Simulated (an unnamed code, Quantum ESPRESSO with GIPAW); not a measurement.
# Solid-state NMR of SiC by GIPAW

Wanted: NMR shieldings for each site of SiC.

Method: DFT, PBEsol, plane-wave PAW (pslibrary 1.0.0 recipes), scalar-relativistic, GIPAW; a patched development version of the program, in Quantum ESPRESSO with GIPAW 8.0dev (patched build).

**1. Starting point**

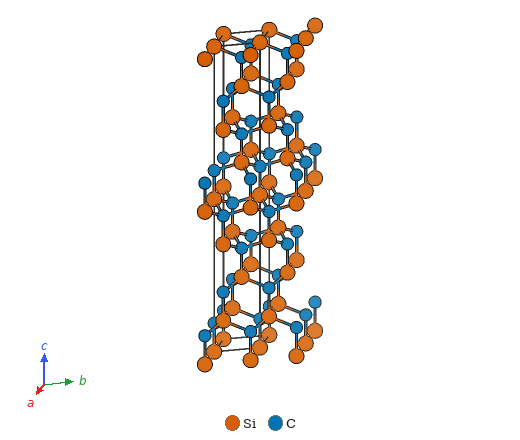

Start, viewed slightly off an axis; silicon orange, carbon blue. 2×2×1 cells are drawn. Bonds to atoms that aren't drawn are left out. Some periodic images of atoms are drawn too.

Coordinates:

```cif
data_structure
_symmetry_space_group_name_H-M 'P6_3mc'
_symmetry_Int_Tables_number 186
_cell_length_a 3.0790
_cell_length_b 3.0790
_cell_length_c 20.1460
_cell_angle_alpha 90.000
_cell_angle_beta 90.000
_cell_angle_gamma 120.000
_cell_volume 165.40
loop_
_atom_site_label
_atom_site_type_symbol
_atom_site_symmetry_multiplicity
_atom_site_Wyckoff_symbol
_atom_site_fract_x
_atom_site_fract_y
_atom_site_fract_z
_atom_site_occupancy
Si1 Si 2 b 0.66667 0.33333 0.37516 1
Si2 Si 2 a 0.00000 0.00000 0.50011 1
Si3 Si 2 b 0.66667 0.33333 0.12504 1
Si4 Si 2 b 0.66667 0.33333 0.75012 1
C1 C 2 b 0.66667 0.33333 0.21874 1
C2 C 2 b 0.66667 0.33333 0.84407 1
C3 C 2 a 0.00000 0.00000 0.59388 1
C4 C 2 b 0.66667 0.33333 0.46887 1
```

The cell is an entry of the Crystallography Open Database; it need not be the form that is stable at ambient conditions.

This structure had its atoms relaxed beforehand (DFT, PBEsol, plane-wave PAW (pslibrary 1.0.0 recipes), Quantum ESPRESSO with GIPAW), starting from the database entry, since shieldings follow bond lengths closely.

**2. The SCF step**

First the ground state. The response equations take the occupied wavefunctions as exact, so conv_thr is set much tighter than for an energy. No empty states are asked for: the response is solved without them. The mesh has a spacing of 0.24 Å⁻¹ at most. The PAW files were made with ld1.x from the pslibrary 1.0.0 recipes, with GIPAW reconstruction switched on.

scf.in

```
&control
  calculation = 'scf'
  prefix = 'x'
  outdir = './tmp/'
  pseudo_dir = './'
/
&system
  ibrav = 0
  nat = 16
  ntyp = 2
  ecutwfc = 55
  ecutrho = 330
  nbnd = 32
/
&electrons
  conv_thr = 1.0d-10
  mixing_beta = 0.7
  electron_maxstep = 100
/
ATOMIC_SPECIES
  Si 28.085 Si.pbesol-n-kjpaw_psl.1.0.0-gipaw.UPF
  C 12.011 C.pbesol-n-kjpaw_psl.1.0.0-gipaw.UPF
CELL_PARAMETERS angstrom
  3.07900000 0.00000000 0.00000000
  -1.53950000 2.66649222 0.00000000
  0.00000000 0.00000000 20.14600000
ATOMIC_POSITIONS crystal
  Si 0.66666667 0.33333333 0.37515576
  Si 0.33333333 0.66666667 0.87515576
  Si 0.00000000 0.00000000 0.50011121
  Si -0.00000000 -0.00000000 0.00011121
  Si 0.66666667 0.33333333 0.12504437
  Si 0.33333333 0.66666667 0.62504437
  Si 0.66666667 0.33333333 0.75011682
  Si 0.33333333 0.66666667 0.25011682
  C 0.66666667 0.33333333 0.21874167
  C 0.33333333 0.66666667 0.71874167
  C 0.66666667 0.33333333 0.84407432
  C 0.33333333 0.66666667 0.34407432
  C -0.00000000 -0.00000000 0.59388266
  C -0.00000000 0.00000000 0.09388266
  C 0.66666667 0.33333333 0.46887321
  C 0.33333333 0.66666667 0.96887321
K_POINTS automatic
  10 10 2 1 1 1
```

Started as:

```bash
mpirun -np 4 pw.x -nk 4 -in scf.in > scf.out
```

The program printed:

```text
using ibrav=0 with symmetry is DISCOURAGED, use correct ibrav instead

     bravais-lattice index     =            0
     lattice parameter (alat)  =       5.8185  a.u.
     unit-cell volume          =    1116.1831 (a.u.)^3
     number of atoms/cell      =           16
     number of atomic types    =            2
     number of electrons       =        64.00
     number of Kohn-Sham states=           32
     kinetic-energy cutoff     =      55.0000  Ry
     charge density cutoff     =     330.0000  Ry
     scf convergence threshold =      1.0E-10
     mixing beta               =       0.7000
     number of iterations used =            8  plain     mixing
     Exchange-correlation= SLA-PW-PSX-PSC
                           (   1   4  10   8   0   0   0)
[...]
Si                4.00    28.08500     Si( 1.00)
     C                 4.00    12.01100     C ( 1.00)

     12 Sym. Ops. (no inversion) found ( 6 have fractional translation)
[...]
number of k points=    30
[...]
Dense  grid:   113081 G-vectors     FFT dimensions: (  36,  36, 240)

     Smooth grid:    61517 G-vectors     FFT dimensions: (  27,  27, 180)

     Check: negative core charge=   -0.000004

     Initial potential from superposition of free atoms

     starting charge      63.9953, renormalised to      64.0000
     Starting wfcs are   64 randomized atomic wfcs

     Self-consistent Calculation

     iteration #  1     ecut=    55.00 Ry     beta= 0.70
     Davidson diagonalization with overlap
     ethr =  1.00E-02,  avg # of iterations =  2.0

     total energy              =    -509.12340455 Ry
     estimated scf accuracy    <       3.33627999 Ry

     iteration #  2     ecut=    55.00 Ry     beta= 0.70
     Davidson diagonalization with overlap
     ethr =  5.21E-03,  avg # of iterations =  3.0

     total energy              =    -510.27854137 Ry
     estimated scf accuracy    <       0.78221455 Ry

     iteration #  3     ecut=    55.00 Ry     beta= 0.70
     Davidson diagonalization with overlap
     ethr =  1.22E-03,  avg # of iterations =  2.0

     total energy              =    -510.28451120 Ry
     estimated scf accuracy    <       0.08323722 Ry

[...]
total energy              =    -510.34021920 Ry
[...]
iteration # 28     ecut=    55.00 Ry     beta= 0.70
     Davidson diagonalization with overlap
     ethr =  6.79E-13,  avg # of iterations =  5.9

     total energy              =    -510.34021920 Ry
     estimated scf accuracy    <          6.3E-10 Ry

     iteration # 29     ecut=    55.00 Ry     beta= 0.70
     Davidson diagonalization with overlap
     ethr =  6.79E-13,  avg # of iterations =  2.0

     End of self-consistent calculation
     [one-electron energies left out]

!    total energy              =    -510.34021920 Ry
     total all-electron energy =     -5239.629594 Ry
     estimated scf accuracy    <          7.1E-11 Ry

     The total energy is the sum of the following terms:
     one-electron contribution =      49.05514415 Ry
     hartree contribution      =      18.41204885 Ry
     xc contribution           =     -86.70575393 Ry
     ewald contribution        =    -167.43443394 Ry
     one-center paw contrib.   =    -323.66722433 Ry

     convergence has been achieved in  29 iterations
[...]
JOB DONE.
```

Run time: 5.1 min. Hardware: 4 MPI ranks of Arm Neoverse N1, shared host; peak memory 1.1 GiB.

It converged in 29 cycles to an estimated accuracy of 7e-11 Ry, on 30 irreducible k-points.

(Part 1 of 2 ends here.)

[Banner, clock, file and message-heading lines were taken out of the pw.x and gipaw.x logs.]

[Logs are printed without paths, hosts, clocks, repeated set-up lines and the standing remarks that a program may print on its own settings, such as how far it seeks lower states.]

[Hosts, paths, dates, database ids (printed as entryN), source tags and the programs' standing remarks are cut or masked in the printed files.]

[Where no reference line passes its bar on scatter, no shift is given, so a measured shift of this compound may stand uncompared.]
